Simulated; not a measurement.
# Optical absorption of Cu₂ZnSnS₄ by LDA, r²SCAN and PBE

Cu₂ZnSnS₄ (space group I4̄, No. 82), with a = 5.434 Å and c = 10.850 Å. The same cell was run with LDA, r²SCAN and PBE on 6 × 6 × 6 k-points, from independent transitions between the bands. The plot shows ε₂ for a field along the optic axis.

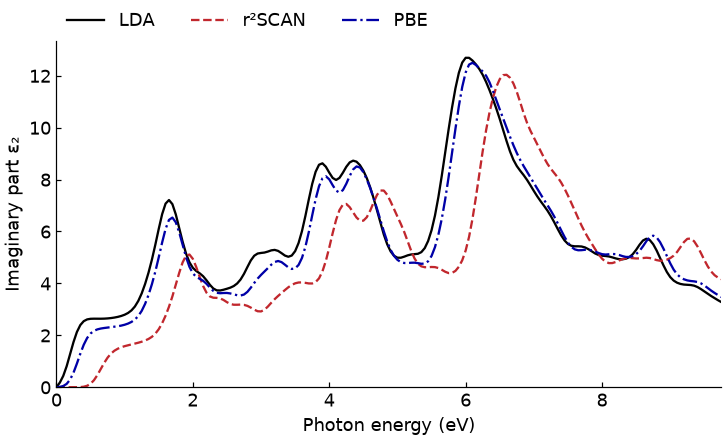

| functional | smallest vertical gap (eV) | ε∞, field along the optic axis | one peak of ε₂ (eV) |
| --- | --- | --- | --- |
| LDA | 0.18 | 13.02 | 6.0 |
| r²SCAN | 0.60 | 8.73 | 6.6 |
| PBE | 0.29 | 11.20 | 6.1 |

r²SCAN opens the widest vertical gap, 0.60 eV, 0.42 eV more than LDA, and has the lowest ε∞. Small bumps can be left over from the k-mesh. The attraction between electron and hole is left out; it would move strength to lower energies. Local fields are left out. All of these functionals as a rule give too small a gap. Spin–orbit coupling, sizeable for Sn, isn't included.

Values given without a source come from calculations.

What the underlying runs cost (SCF and optical response, ZnCu2SnS4, 8 atoms, k-mesh 6×6×6, dense mesh 6×6×6), all on 4 threads of Arm Neoverse V2, shared host:

| level | cutoff | wall time |
| --- | --- | --- |
| PBE | 420 eV | 3 min |
| LDA | 420 eV | 6.1 min |
| r2SCAN | 500 eV | 4.8 min |
